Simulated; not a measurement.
**C3H3AlN2: a spread of methods and bases**

Aim: run C3H3AlN2 under a spread of inputs, and see what each costs and gives.

Program: an electronic-structure code, Gaussian basis. Level of theory: the settings change from run to run. These are calculated values, not measurements.

## (1) The molecule

An earlier PBE0-D4 in a triple-zeta def2 set relaxation fixed the geometry.

SMILES `[CH3][Al]([C]#N)[C]#N`, 9 atoms, charge 0, spin multiplicity 1.

Atoms are counted from 1 here; the program's logs count them from 0.

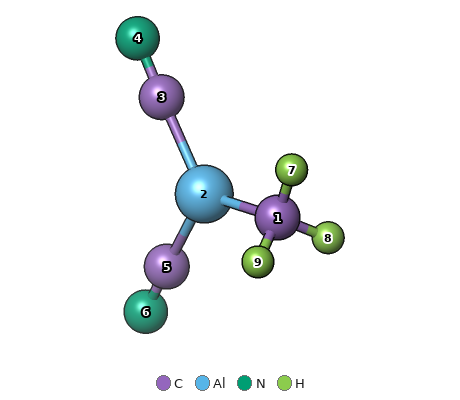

The structure; carbon purple, aluminium blue, nitrogen teal, hydrogen green; atoms are numbered from 1 in the order of the file.

## (2) r2SCANh/def2-TZVPP

Set apart from the defaults: high accuracy.

in.yaml reads:

```yaml
crystal:
  periodic: [false, false, false]
  atoms:
    - {symbol: C, position_ang: [-1.005639, -0.788550, 0.841580]}
    - {symbol: Al, position_ang: [0.275468, 0.180727, -0.212288]}
    - {symbol: C, position_ang: [2.003902, -0.514704, -0.701182]}
    - {symbol: N, position_ang: [3.029152, -0.969374, -0.971443]}
    - {symbol: C, position_ang: [-0.067080, 1.954798, -0.880722]}
    - {symbol: N, position_ang: [-0.312642, 3.015809, -1.261298]}
    - {symbol: H, position_ang: [-0.635443, -1.770883, 1.140368]}
    - {symbol: H, position_ang: [-1.936388, -0.926786, 0.282781]}
    - {symbol: H, position_ang: [-1.262929, -0.227335, 1.745102]}
basis:
  gaussian: {orbitals: def2-TZVPP}
hamiltonian: {xc: {name: r2SCANh}}
accuracy: high
output: {forces: true}
```

Run with:

```sh
$ dft run in.yaml --threads 4 --pin off --events-out ev --progress --plain --max-ram 10444MiB
```

Log, cut to the lines that bear on the results:

```text
Functional definition: r2SCANh
  name "r2SCANh"
  cite "Bursch, Neugebauer, Ehlert & Grimme, J. Chem. Phys. 156, 134105 (2022) doi:10.1063/5.0086040"
  cite "Furness, Kaplan, Ning, Perdew & Sun, J. Phys. Chem. Lett. 11, 8208 (2020) doi:10.1021/acs.jpclett.0c02405"
  cite "Furness, Kaplan, Ning, Perdew & Sun, J. Phys. Chem. Lett. 11, 9248 (2020) doi:10.1021/acs.jpclett.0c03077"
  parent r2scan
[...]
3997 factors; integrals over basis functions are off by at most 2.3e-7 eV
[...]
mean field -12734.48021411 eV, -467.9835161280 hartree, gradient 4.3e-8 eV, S^2 0.000000; 0 other end points of the search recorded, 0 dependent functions left out
[...]
reference -12734.48021495 eV, -467.9835161587 hartree; 24, 24 occupied and 215, 215 virtual orbitals, 3997 factors
Total energy: -12734.48021495 eV, -467.9835161587 hartree
Atom 0 at    -1.005639    -0.788550     0.841580 Å, force     0.017689    -0.001526    -0.004819 eV/Å
Atom 1 at     0.275468     0.180727    -0.212288 Å, force    -0.004146     0.000696    -0.002236 eV/Å
Atom 2 at     2.003902    -0.514704    -0.701182 Å, force    -0.069385     0.021975     0.023454 eV/Å
Atom 3 at     3.029152    -0.969374    -0.971443 Å, force     0.044449    -0.019567    -0.011899 eV/Å
Atom 4 at    -0.067080     1.954798    -0.880722 Å, force     0.007635    -0.068789     0.029599 eV/Å
Atom 5 at    -0.312642     3.015809    -1.261298 Å, force    -0.010187     0.045852    -0.016758 eV/Å
Atom 6 at    -0.635443    -1.770883     1.140368 Å, force    -0.050153     0.074055    -0.012339 eV/Å
Atom 7 at    -1.936388    -0.926786     0.282781 Å, force     0.061042     0.003839     0.059149 eV/Å
Atom 8 at    -1.262929    -0.227335     1.745102 Å, force     0.003057    -0.056535    -0.064151 eV/Å
Dipole moment:    -0.598037    -0.463149     0.498621 e Å
```

Run time: 12 s. Hardware: 4 threads of Intel Xeon Platinum 8488C, shared host; peak memory 1.6 GiB.

Largest force 0.090 eV/Å, dipole 4.35 D.

## (3) revPBE0/6-31G*

Options: unrestricted orbitals, atoms shaken by 0.08 Å, finite nuclei, D4 dispersion.

in.yaml reads:

```yaml
crystal:
  periodic: [false, false, false]
  atoms:
    - {symbol: C, position_ang: [-1.015278, -0.769916, 0.871059]}
    - {symbol: Al, position_ang: [0.348405, 0.128281, -0.198480]}
    - {symbol: C, position_ang: [2.022493, -0.557334, -0.789862]}
    - {symbol: N, position_ang: [3.071357, -0.992102, -1.012957]}
    - {symbol: C, position_ang: [0.024555, 1.807117, -0.858864]}
    - {symbol: N, position_ang: [-0.162951, 2.956333, -1.296505]}
    - {symbol: H, position_ang: [-0.591442, -1.832279, 1.238887]}
    - {symbol: H, position_ang: [-2.026869, -0.932155, 0.239447]}
    - {symbol: H, position_ang: [-1.300475, -0.117570, 1.753810]}
basis:
  gaussian: {orbitals: "6-31G*", nuclear_model: gaussian}
magnetization: {spin_polarized: true, initial_magnetization: 0}
hamiltonian: {xc: {name: revPBE0}, dispersion: d4}
output: {forces: true}
```

Same command.

Log, cut to the lines that bear on the results:

```text
Functional definition: revPBE0
  name "revPBE0"
  cite "Zhang & Yang, Phys. Rev. Lett. 80, 890 (1998) doi:10.1103/PhysRevLett.80.890"
  cite "Adamo & Barone, J. Chem. Phys. 110, 6158 (1999) doi:10.1063/1.478522"
  cite "Perdew, Burke & Ernzerhof, Phys. Rev. Lett. 77, 3865 (1996) doi:10.1103/PhysRevLett.77.3865"
[...]
967 factors; integrals over basis functions are off by at most 7.1e-4 eV
[...]
mean field -12731.07176213 eV, -467.8582578280 hartree, gradient 6.4e-5 eV, S^2 0.000000; 0 other end points of the search recorded, 0 dependent functions left out
[...]
reference -12731.07179788 eV, -467.8582591419 hartree; 24, 24 occupied and 76, 76 virtual orbitals, 967 factors
Total energy: -12731.47661551 eV, -467.8731359153 hartree
Atom 0 at    -1.015278    -0.769916     0.871059 Å, force    -0.983983    -1.743134     0.064473 eV/Å
Atom 1 at     0.348405     0.128281    -0.198480 Å, force    -0.505870    -1.607301     0.664568 eV/Å
Atom 2 at     2.022493    -0.557334    -0.789862 Å, force    -0.442008     0.051779     0.330896 eV/Å
Atom 3 at     3.071357    -0.992102    -1.012957 Å, force     0.923507    -0.374246    -0.307400 eV/Å
Atom 4 at     0.024555     1.807117    -0.858864 Å, force    -1.398615     8.959692    -3.380847 eV/Å
Atom 5 at    -0.162951     2.956333    -1.296505 Å, force     1.085854    -6.966438     2.655257 eV/Å
Atom 6 at    -0.591442    -1.832279     1.238887 Å, force    -1.253620     2.336051    -0.650810 eV/Å
Atom 7 at    -2.026869    -0.932155     0.239447 Å, force     2.288890     0.216082     1.380022 eV/Å
Atom 8 at    -1.300475    -0.117570     1.753810 Å, force     0.285844    -0.872486    -0.756158 eV/Å
Dipole moment:    -0.554980    -0.387425     0.492150 e Å
```

Wall time 1.3 s (4 threads of Intel Xeon Platinum 8488C, shared host).

Largest force 9.678 eV/Å, dipole 4.02 D, ⟨S²⟩ 0.000.

## (4) B3LYP5/def2-TZVPP

in.yaml reads:

```yaml
crystal:
  periodic: [false, false, false]
  atoms:
    - {symbol: C, position_ang: [-1.005639, -0.788550, 0.841580]}
    - {symbol: Al, position_ang: [0.275468, 0.180727, -0.212288]}
    - {symbol: C, position_ang: [2.003902, -0.514704, -0.701182]}
    - {symbol: N, position_ang: [3.029152, -0.969374, -0.971443]}
    - {symbol: C, position_ang: [-0.067080, 1.954798, -0.880722]}
    - {symbol: N, position_ang: [-0.312642, 3.015809, -1.261298]}
    - {symbol: H, position_ang: [-0.635443, -1.770883, 1.140368]}
    - {symbol: H, position_ang: [-1.936388, -0.926786, 0.282781]}
    - {symbol: H, position_ang: [-1.262929, -0.227335, 1.745102]}
basis:
  gaussian: {orbitals: def2-TZVPP}
hamiltonian: {xc: {name: B3LYP5}}
output: {forces: true}
```

Same command.

Log, cut to the lines that bear on the results:

```text
Functional definition: B3LYP5
  name "B3LYP5"
  cite "Stephens, Devlin, Chabalowski & Frisch, J. Phys. Chem. 98, 11623 (1994) doi:10.1021/j100096a001"
  cite "Becke, Phys. Rev. A 38, 3098 (1988) doi:10.1103/PhysRevA.38.3098"
  cite "Lee, Yang & Parr, Phys. Rev. B 37, 785 (1988) doi:10.1103/PhysRevB.37.785"
  cite "Vosko, Wilk & Nusair, Can. J. Phys. 58, 1200 (1980) doi:10.1139/p80-159"
[...]
1320 factors; their error is unknown
[...]
mean field -12735.15616329 eV, -468.0083568019 hartree, gradient 5.1e-5 eV, S^2 0.000000; 0 other end points of the search recorded, 0 dependent functions left out
[...]
reference -12735.15643703 eV, -468.0083668619 hartree; 24, 24 occupied and 215, 215 virtual orbitals, 1320 factors
Total energy: -12735.15643703 eV, -468.0083668619 hartree
Atom 0 at    -1.005639    -0.788550     0.841580 Å, force    -0.070791    -0.059641     0.063617 eV/Å
Atom 1 at     0.275468     0.180727    -0.212288 Å, force     0.044374     0.035018    -0.040895 eV/Å
Atom 2 at     2.003902    -0.514704    -0.701182 Å, force    -0.054525     0.020121     0.017326 eV/Å
Atom 3 at     3.029152    -0.969374    -0.971443 Å, force     0.103184    -0.045620    -0.027370 eV/Å
Atom 4 at    -0.067080     1.954798    -0.880722 Å, force     0.009512    -0.053403     0.021523 eV/Å
Atom 5 at    -0.312642     3.015809    -1.261298 Å, force    -0.024316     0.106318    -0.038375 eV/Å
Atom 6 at    -0.635443    -1.770883     1.140368 Å, force    -0.031900     0.034307    -0.001603 eV/Å
Atom 7 at    -1.936388    -0.926786     0.282781 Å, force     0.025206    -0.004887     0.029853 eV/Å
Atom 8 at    -1.262929    -0.227335     1.745102 Å, force    -0.000743    -0.032213    -0.024077 eV/Å
Dipole moment:    -0.597432    -0.463345     0.498434 e Å
```

Run time: 2.2 s. Hardware: 4 threads of Intel Xeon Platinum 8488C, shared host; peak memory 0.63 GiB.

Largest force 0.116 eV/Å, dipole 4.35 D.

## (5) r2SCAN0/def2-TZVPP

This run has charge -1, multiplicity 2, restricted open-shell orbitals, a point charge of -1.00 e beside it, D3(BJ) dispersion, relativity set to none.

Edit in.yaml of step 4 so:

```diff
@@ -13,4 +13,6 @@
 basis:
-  gaussian: {orbitals: def2-TZVPP}
-hamiltonian: {xc: {name: B3LYP5}}
+  gaussian: {orbitals: def2-TZVPP, point_charges: [{charge: -1.00, position_ang: [7.553, -0.029, 0.687]}]}
+total_charge: -1
+magnetization: {spin_polarized: false, initial_magnetization: 1}
+hamiltonian: {xc: {name: r2SCAN0}, dispersion: d3bj, pseudopotentials: {relativity: none}}
 output: {forces: true}
```

Launched as before.

Log, cut to the lines that bear on the results:

```text
Warning: the engine holds no damping parameters fitted to this dispersion correction and functional, so the run takes those fitted to r2scan0 beside the three-body term, which d3bj leaves out (hamiltonian.dispersion, under Limitations)
Functional definition: r2SCAN0
  name "r2SCAN0"
  cite "Bursch, Neugebauer, Ehlert & Grimme, J. Chem. Phys. 156, 134105 (2022) doi:10.1063/5.0086040"
  cite "Furness, Kaplan, Ning, Perdew & Sun, J. Phys. Chem. Lett. 11, 8208 (2020) doi:10.1021/acs.jpclett.0c02405"
  cite "Furness, Kaplan, Ning, Perdew & Sun, J. Phys. Chem. Lett. 11, 9248 (2020) doi:10.1021/acs.jpclett.0c03077"
  parent r2scan
[...]
1327 factors; their error is unknown
[...]
mean field -12732.91744006 eV, -467.9260852409 hartree, gradient 3.0e-5 eV, S^2 0.750000; 0 other end points of the search recorded, 0 dependent functions left out
[...]
reference -12732.91745233 eV, -467.9260856917 hartree; 25, 24 occupied and 214, 215 virtual orbitals, 1327 factors
Total energy: -12732.98220798 eV, -467.9284654180 hartree
Atom 0 at    -1.005639    -0.788550     0.841580 Å, force    -0.751341    -0.154360     0.460290 eV/Å
Atom 1 at     0.275468     0.180727    -0.212288 Å, force     0.678452     0.253038    -0.644159 eV/Å
Atom 2 at     2.003902    -0.514704    -0.701182 Å, force    -0.114050    -0.018833     0.134437 eV/Å
Atom 3 at     3.029152    -0.969374    -0.971443 Å, force     0.022081    -0.156097    -0.157308 eV/Å
Atom 4 at    -0.067080     1.954798    -0.880722 Å, force    -0.047756    -0.325065     0.229849 eV/Å
Atom 5 at    -0.312642     3.015809    -1.261298 Å, force    -0.172462     0.571081    -0.219082 eV/Å
Atom 6 at    -0.635443    -1.770883     1.140368 Å, force    -0.044129     0.110091    -0.022968 eV/Å
Atom 7 at    -1.936388    -0.926786     0.282781 Å, force     0.110939    -0.095661     0.147655 eV/Å
Atom 8 at    -1.262929    -0.227335     1.745102 Å, force     0.004138    -0.206731    -0.030978 eV/Å
Dipole moment:    -0.309379    -0.518229     0.562274 e Å
```

Wall time 5.5 s (4 threads of Intel Xeon Platinum 8488C, shared host); peak memory 0.93 GiB.

Largest force 0.969 eV/Å.

(Part 1 of 2 ends here.)
